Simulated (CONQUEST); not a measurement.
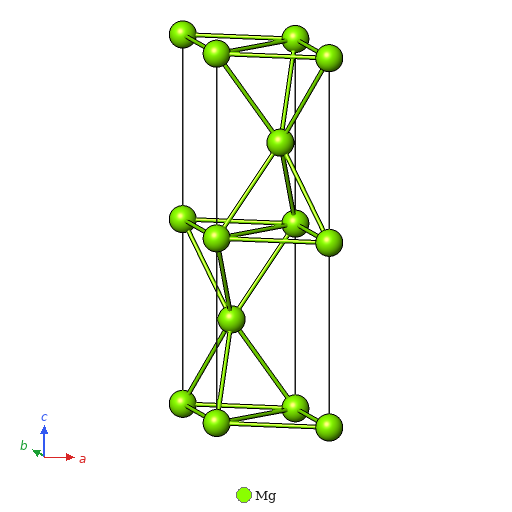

System: Mg, space group P6_3/mmc (No. 194). The picture shows the conventional cell.

The given structure:
```
Mg
1.0
     3.17683    0.00000    0.00000
     0.00000    5.50242    0.00000
     0.00000    0.00000   10.31886
Mg
8
Cartesian
  0.0000 1.8341 2.5797
  1.5884 4.5854 2.5797
  0.0000 0.0000 5.1594
  1.5884 2.7512 5.1594
  0.0000 3.6683 7.7391
  1.5884 0.9171 7.7391
  0.0000 0.0000 0.0000
  1.5884 2.7512 0.0000
```

Calculation (CONQUEST 1.3): DFT in numerical atomic orbitals with pseudopotentials, no spin polarisation; energies at scaled volumes of the given cell, shape and fractions fixed, counted from the fit's minimum, third-order Birch-Murnaghan fit. Level: PBEsol.

k mesh 8×5×3; occupations Fermi–Dirac; smearing width 0.05 eV; potentials PseudoDojo NC PBEsol; program settings basis DZP, grid points 32,60,100.

Describe the result: the energy and pressure against volume. The volume takes the values 21.19, 21.65, 22.10, 22.55, 23.00, 23.45, 23.90 Å³/atom.

A third-order Birch–Murnaghan fit gives V0 = 22.70 Å³/atom, B0 = 35.3 GPa and B′ = 4.5. The energy is 12.44 meV/atom at volume 21.19 Å³/atom and 6.38 meV/atom at 23.90 Å³/atom; the lowest computed point is at volume 22.55 Å³/atom (0.10 meV/atom). The pressure falls from 2.84 GPa at volume 21.19 Å³/atom to −1.62 GPa at 23.90 Å³/atom, and changes sign near 22.70 Å³/atom.

```tsv
volume (Å³/atom)	energy (meV/atom)	pressure (GPa)
21.19	12.44	2.84
21.65	5.91	1.90
22.10	1.82	1.04
22.55	0.10	0.22
23.00	0.45	-0.45
23.45	2.59	-1.08
23.90	6.38	-1.62
```

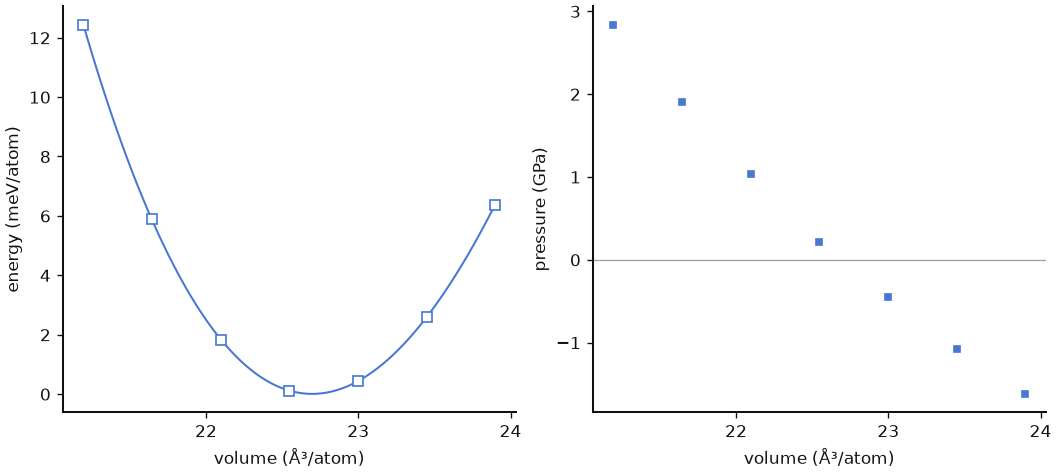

Keep in mind: shape and atomic fractions are frozen while scaling, which makes layered, chain and framework solids too stiff.

Run time: the PBEsol equation of state behind this took 7.6 min (wall time) on one thread of AMD EPYC 7R43 (Zen 3). The host was shared with other jobs, which can slow a run.
